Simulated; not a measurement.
# Lattice dynamics of HCl (I4/mmm)

Aim: the phonons of HCl (I4/mmm) at a cell relaxed beforehand at this level. After the zone centre comes a 2×2×2 q mesh on a 8×8×8 k mesh.

Calculated with an electronic-structure code; DFT PBEsol, scalar-relativistic, plane waves, PAW.

The database entry behind the starting cell is an old determination (1933), so it need not match the best structure at ambient conditions.

## 1. Set-up

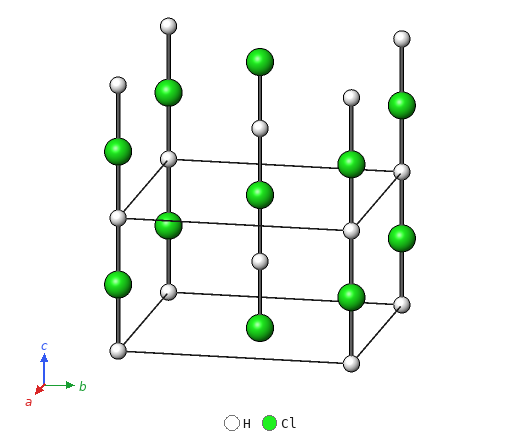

Start, viewed slightly off an axis; hydrogen white, chlorine green. 1×1×2 cells are drawn. This picture shows the conventional cell, with its axes. Some periodic images of atoms are drawn too.

## 2. Modes at Γ

The cell comes from relaxations at this level that are not shown. The zone centre comes first: it holds the modes that light can see, as far as symmetry allows. The response to a homogeneous field gives the Born charges and the dielectric tensor.

input.yaml

```yaml
crystal:
  lattice:
    - [0.0, 3.767598159, 3.7677631685]
    - [1.5335276855, 0.0, 3.7677631685]
    - [1.5335276855, 3.767598159, 0.0]
  atoms:
    - { symbol: H, position: [0.0, 0.0, 0.0] }
    - { symbol: Cl, position: [0.5, 0.5, 0.5] }
kpoints:
  mp_grid: { grid: [8, 8, 8] }
hamiltonian:
  xc: pbesol
scf:
  occupations: { method: fixed }
output:
  eigenvalues: true
phonons:
  method: dfpt
  dielectric: true
  rigid_motions: translations
```

Launch:

```bash
$ dft run input.yaml --threads 4 --pin off --max-ram 7168MiB --backend cpu --events-out ev --progress --plain --runs-dir out
```

Numbers of over 12 decimals in the logs are rounded to 6 here.

The program printed:

```text
Warning: 8 symmetry operations that the atoms keep within the bar at which the run's group was sought (crystal.symmetry.tolerance 1.0e-5, or twice it) were not taken beside the 8 unitary ones that the detection took (of a slab, those that keep its plane). If the more symmetric cell is meant, write the vectors of crystal.lattice to more decimals, or, with the positions in fractional coordinates, give it by lengths and [...]
Engine: dft, aarch64-unknown-linux-gnu
Pseudopotentials: kind: paw
Pseudopotential: H, paw, valence charge 1, recommended cutoff 420 eV (normal), H.paw
Pseudopotential: Cl, paw, valence charge 7, recommended cutoff 420 eV (normal), Cl.paw
Functional definition: PBEsol
  exchange = pbesol_x
  correlation = pbesol_c
Crystal: 2 atoms, lattice volume = 43.538 Å³
Basis set: ecut = 420 eV, 821 PW (Γ), exchange–correlation on 72×72×72 points (8 copies of the dense FFT grid, shifted against one another)
Bands: 8, of which v1, the nominal top of the filled ones, is band 4 counted from 1 (3 counted from 0)
Symmetry: 8 space group operations
k-points: 260 of 512 (irreducible under 1 space group operation, time reversal used)
Non-local potential: H, projectors of the file, l = 0: 2, l = 1: 1
Non-local potential: Cl, projectors of the file, l = 0: 2, l = 1: 2, l = 2: 2
PAW form: soft (Blöchl's): semilocal exchange-correlation on the pseudo side does not see the compensation charge
PAW frozen core: Cl, regenerated for the run's functional, and the local potential with it (the file was generated under x = pbe(κ = 0.804, μ = 0.219515), c = pbe(β = 0.066725))
PAW one-centre angular grid: H, 110 points (default); XC on 64 Gauss nodes
PAW one-centre angular grid: Cl, 110 points (default); XC on 64 Gauss nodes
Initial density: superposition of atomic densities (neutral atoms: chi_scale 0, normalization atom), corrected by the library's trained network
Initial wavefunctions: pseudopotential atomic-orbital guess
Functional: x = pbesol(κ = 0.804, μ = 0.123457), c = pbesol(β = 0.046)
SCF iter   1: F=—  HF=-1076.903370 eV  |F-HF|=—  |Δ(HF+E_count)|=         —  Δρ=6.73e-3  dr2=9.04e-3  ethr=1.77e-3  ⟨swp⟩=5.2  Hψ=14813  notcnv=0  defer=476
preconditioner: auto → none  [insulator: Δε(μ)=2.950 eV  Ē_g=14.930 eV  n_scr=4 (ndim 8)  ℏωp=15.9 eV  f_vac=0.179  ε∞_Penn≈2.1]
SCF iter   2: F=—  HF=-1076.902051 eV  |F-HF|=—  |Δ(HF+E_count)|=   1.32e-3  Δρ=2.80e-3  dr2=1.53e-3  ethr=1.13e-4  ⟨swp⟩=2.0  Hψ=4680  notcnv=0  defer=519
SCF iter   3: F=—  HF=-1076.902011 eV  |F-HF|=—  |Δ(HF+E_count)|=   4.02e-5  Δρ=4.25e-4  dr2=6.89e-5  ethr=1.92e-5  ⟨swp⟩=3.0  Hψ=3548  notcnv=0  defer=520
SCF iter   4: F=—  HF=-1076.901995 eV  |F-HF|=—  |Δ(HF+E_count)|=   1.52e-5  Δρ=7.28e-5  dr2=1.19e-6  ethr=8.61e-7  ⟨swp⟩=2.5  Hψ=3352  notcnv=0  defer=341
SCF iter   5: F=—  HF=-1076.902002 eV  |F-HF|=—  |Δ(HF+E_count)|=   6.04e-6  Δρ=1.21e-5  dr2=6.37e-8  ethr=1.49e-8  ⟨swp⟩=2.7  Hψ=3192  notcnv=0  defer=25
SCF iter   6: F=—  HF=-1076.902002 eV  |F-HF|=—  |Δ(HF+E_count)|=   1.66e-7  Δρ=3.15e-6  dr2=3.96e-9  ethr=7.96e-10  ⟨swp⟩=2.3  Hψ=2997  notcnv=0  defer=99
SCF iter   7: F=-1076.902002 eV  HF=-1076.902002 eV  |F-HF|=2.27e-12  |Δ(HF+E_count)|=  7.48e-10  Δρ=1.41e-7  dr2=8.51e-12  ethr=1.25e-12  ⟨swp⟩=7.6  Hψ=15621  notcnv=0
SCF 1 converged in 7 iterations: F = -1076.902002 eV  dr2 = 8.51e-12
  greatest PAW one-centre occupation: 0.897 electrons in one spin orbital (limit 2), on the Cl atom at site 1 (counted from 0), in its partial waves of l = 0
NSCF: frozen V_eff on 1 k-points
DFPT response loops at Γ: preconditioner auto → none (the input reference at scf.mixing.eps_inf says where Resta's filter doesn't serve); β = 0.50; Broyden in place of MSR1
── the response to a field inside a basis, on 20×20×20 k-points: an SCF that follows is theirs, and a resumed run solves both again ──
Bands: 5, of which v1, the nominal top of the filled ones, is band 4 counted from 1 (3 counted from 0)
k-points: 4000 of 8000 (irreducible under 2 space group operations)
Initial density: handed on by an earlier stage of this run
Initial wavefunctions: pseudopotential atomic-orbital guess (no wavefunctions were taken with the density)
Eigensolver: Dense (4000 Hₖ)
SCF iter   1: F=—  HF=-1076.910397 eV  |F-HF|=—  |Δ(HF+E_count)|=         —  Δρ=7.81e-4  dr2=1.46e-4  ethr=1.00e-1
preconditioner: auto → none  [insulator: Δε(μ)=3.007 eV  Ē_g=11.969 eV  n_scr=4 (ndim 8)  ℏωp=15.9 eV  f_vac=0.180  ε∞_Penn≈2.8]
SCF iter   2: F=—  HF=-1076.910355 eV  |F-HF|=—  |Δ(HF+E_count)|=   4.13e-5  Δρ=2.79e-4  dr2=1.34e-5  ethr=1.83e-6
SCF iter   3: F=—  HF=-1076.910352 eV  |F-HF|=—  |Δ(HF+E_count)|=   3.17e-6  Δρ=6.56e-5  dr2=7.69e-7  ethr=1.68e-7
SCF iter   4: F=-1076.910352 eV  HF=-1076.910352 eV  |F-HF|=2.85e-9  |Δ(HF+E_count)|=   1.44e-7  Δρ=4.28e-6  dr2=2.24e-9  ethr=9.61e-9
SCF 1 converged in 4 iterations: F = -1076.910352 eV  dr2 = 2.24e-9
DFPT response loops at Γ: mixed as the last ones told, above
WARN: field response: inside a basis, on 20×20×20 points, no mesh in reach settles it: take ε∞, Z* and everything formed from them with what they may err, as stated (eps_inf_uncertainty, zstar_uncertainty_e), and compare with field_mesh: kpoints on a denser kpoints.mp_grid
WARN: field response: ε∞ stands inside a basis, on 20×20×20 points; the force constants stand on the 8×8×8 k-mesh, whose period is 9.34 times the interband length at k = (0.0000, -0.5000, -0.5000), direct gap 3.367 eV, under 14: take them and everything formed from them as unconverged, and compare with a denser kpoints.mp_grid
SCF converged after 7 iterations
Free energy (F): -1076.902002 eV
Harris-Foulkes:  -1076.902002 eV  (|F-HF|=2.27e-12)
Internal energy: -1076.902002 eV  (E = F + TS)
E sigma→0 (E₀):  -1076.902002 eV
Fermi energy:    -2.491256 eV
--- Per-component energies (eV) ---
  E_band       = -57.671331
  E_kinetic    = 172.396004
  E_local      = -364.515722  (includes V_loc(G=0)·N_el)
  E_nonlocal   = 30.325591
  E_hartree    = 116.637890
  E_xc         = -113.551363
  E_vxc        = -131.195477  (∫ρ·V_xc dr)
  E_paw        = -642.336245  (= ΣΔE_a)
  E_vpaw       = 2.043250  (= ΣTr[D̂ρ^β])
  E_aug_tail   = -0.000755  (compensation charges beyond the density's cutoff)
  E_ewald      = -275.935834
  E_core_change = 0.078432  (= ΣΔE_core)
  E_smearing   = -0.000000  (= −TS)
  E_closure    = 0.000000  (closes the sum)
  Σ components = -1076.902002   (vs F -1076.902002, Δ=0.00e0)
--- Band table (eV; the first three rows and the last of 260) ---
  k-point 0: bands = ["-16.8257", "-2.9151", "-2.9149", "-2.8520", "0.6170", "4.3210", "8.1562", "13.3820"]
  k-point 1: bands = ["-16.6408", "-4.6543", "-2.8893", "-2.8721", "2.7702", "4.7514", "8.4383", "11.5722"]
  k-point 2: bands = ["-16.1242", "-7.0915", "-2.8008", "-2.7558", "5.5629", "6.5342", "8.5395", "9.6307"]
  k-point 259: bands = ["-15.0699", "-9.7781", "-2.6060", "-2.5548", "6.1874", "7.0332", "10.3369", "11.7749"]
--- Phonons (Γ-DFPT): 6 representative perturbations + reference, on 260 of 512 k-points (Σ response iterations 24) ---
  k mesh reduced under 1 symmetry operation, with k and −k counted as one. Each operation leaves every solved perturbation unchanged. A smaller set is not considered because the run solves the response to a homogeneous field
  ASR residual: 1.961e-4 → 0.000e0 eV/Å²; symmetrization residual: 6.522e-7 eV/Å²
  ASR residual per site (eV/Å²): 7.11e-5 1.96e-4
  Γ frequencies (cm⁻¹): -1973.84 -910.98 -910.98 0.00 0.00 0.00
  ε∞ (high-frequency dielectric tensor):
        7.378502     0.000000     0.000000
        0.000000     1.886324     0.000000
        0.000000     0.000000     1.886288
  softest optical mode at Γ: -1973.84 cm⁻¹; the repairs (sum rule, projections) moved no ω² at Γ by more than (4.50 cm⁻¹)²
  Born effective charges Z* (e; rows j = field, columns β = displacement):
    site 0:
         6.05689    0.00000    0.00000
         0.00000    0.25494    0.00000
         0.00000    0.00000    0.25518
    site 1:
        -6.05689    0.00000    0.00000
         0.00000   -0.25494    0.00000
         0.00000    0.00000   -0.25518
  Z* charge neutrality: 1.038e-2 e pre-enforcement
  solved inside a basis spanned on kpoints, on 20×20×20 k-points, which do not settle them: ε∞ is read to err by 1.1e-1, Z* by 1.2e-1 e (field_mesh: kpoints solves on kpoints); Z* is corrected for what the basis lacks
  optical modes at Γ without the LO–TO term, one row a degenerate level:
      ω (cm⁻¹)  modes    IR ((D/Å)²/amu)
      -1973.84      1           863.5290
       -910.98      1             1.5299
       -910.98      1             1.5328
  optical modes at Γ + LO–TO along q̂ = [1.0000, 0.0000, 0.0000]:
      ω (cm⁻¹)  modes    IR ((D/Å)²/amu)
       -910.98      1             1.5299
       -910.98      1             1.5328
       1355.42      1           863.5290
  optical modes at Γ + LO–TO along q̂ = [0.0000, 1.0000, 0.0000]:
      ω (cm⁻¹)  modes    IR ((D/Å)²/amu)
      -1973.84      1           863.5290
       -910.98      1             1.5328
       -888.91      1             1.5299
  optical modes at Γ + LO–TO along q̂ = [0.0000, 0.0000, 1.0000]:
      ω (cm⁻¹)  modes    IR ((D/Å)²/amu)
      -1973.84      1           863.5290
       -910.98      1             1.5299
       -888.86      1             1.5328
```

Elapsed: 93 s, on 4 threads of Arm Neoverse V2, shared host; peak memory 3.2 GiB.

The column dr2 measures how far the density is from self-consistency, as an energy; F and HF (Harris–Foulkes) agree once it is small.

Numbers from this step:

```
gap on the k-mesh                                       : 2.888 eV
volume per atom                                         : 21.77 Å³
sum-rule residual before enforcement                    : 1.96e-4 eV/Å²
miss of the charge sum rule                             : 0.01038 e
estimated error of the dielectric tensor                : 0.1086
estimated error of the Born charges                     : 0.1169 e
point group                                             : mmm
highest optical mode at the zone centre (no LO-TO term) : -911.0 cm⁻¹
lowest optical zone-centre mode                         : -1974 cm⁻¹
mean high-frequency dielectric constant                 : 3.717
largest Born charge (third of the trace)                : 2.189 e
top of the zone-centre spectrum with the field          : 1355 cm⁻¹
```

Without the LO-TO term. Patterns of degenerate modes are one choice out of their space. Modes at Γ, with each element's share of the kinetic energy (negative means imaginary):

```tsv
mode	frequency (cm⁻¹)	symmetry	H %	Cl %
1	-1973.8	B3u	97	3
2	-911.0	not assigned	97	3
3	-911.0	not assigned	97	3
4	0.0	acoustic	3	97
5	0.0	acoustic	3	97
6	0.0	acoustic	3	97
```

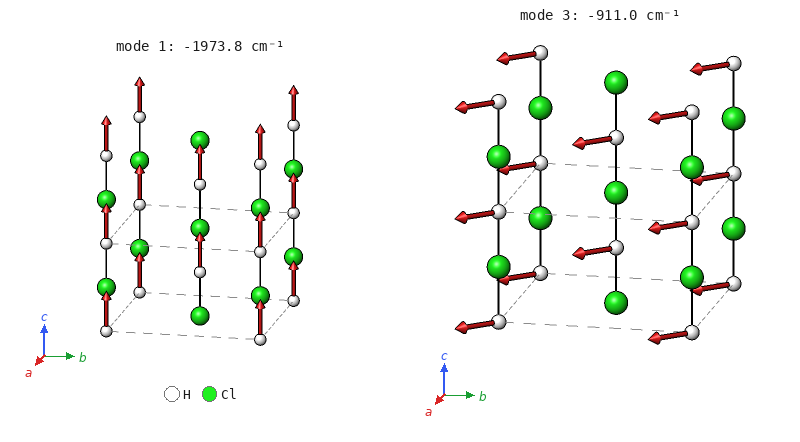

Displacement patterns of modes 1 and 3 at Γ; arrows are exaggerated. 1×1×2 conventional cells are drawn. Some periodic images of atoms are drawn too.

High-frequency dielectric tensor, which the program warns is not settled by the k meshes in reach. Tensor:

```tsv
	x	y	z
x	7.378	0	0
y	0	1.886	0
z	0	0	1.886
```

Optical modes at the zone centre, without and with the macroscopic field of the longitudinal modes; each column is sorted by frequency, so a row need not hold one and the same mode. Modes with and without the field, by row:

```tsv
rank among optical modes	no field (cm⁻¹)	q along (1, 0, 0) (cm⁻¹)	q along (0, 1, 0) (cm⁻¹)
1	-1974	-911	-1974
2	-911	-911	-911
3	-911	1355	-888.9
```

Born charge (rows field, columns displacement) (e), principal values of the symmetric part by kind of site:

```tsv
atom	atoms with these values	low	middle	high	mean
H1	1	0.25	0.26	6.06	2.19
Cl2	1	-6.06	-0.26	-0.25	-2.19
```

In full for Cl2:

```
-6.06  0.00  0.00
 0.00 -0.25  0.00
 0.00  0.00 -0.26
```

Before it was imposed, the acoustic sum rule was missed by 2.0e-4 eV/Å² and the charge sum rule by 0.010 e. Small misses are needed for a sound result but don't prove that mesh and cutoff are converged. The lowest optical mode is imaginary, 1973.8i cm⁻¹, so the energy falls along it.

The log warns of the k mesh: “the force constants stand on the 8×8×8 k-mesh, whose period is 9.34 times the interband length at k = (0.0000, -0.5000, -0.5000), direct gap 3.367 eV, under 14: take them and everything formed from them as unconverged”.

(Part 1 of 2 ends here.)

[Logs are printed without paths, hosts, clocks, repeated set-up lines and the standing remarks that a program may print on its own settings, such as how far it seeks lower states.]

[Hosts, paths, dates, database ids (printed as entryN), source tags and the programs' standing remarks are cut or masked in the printed files.]
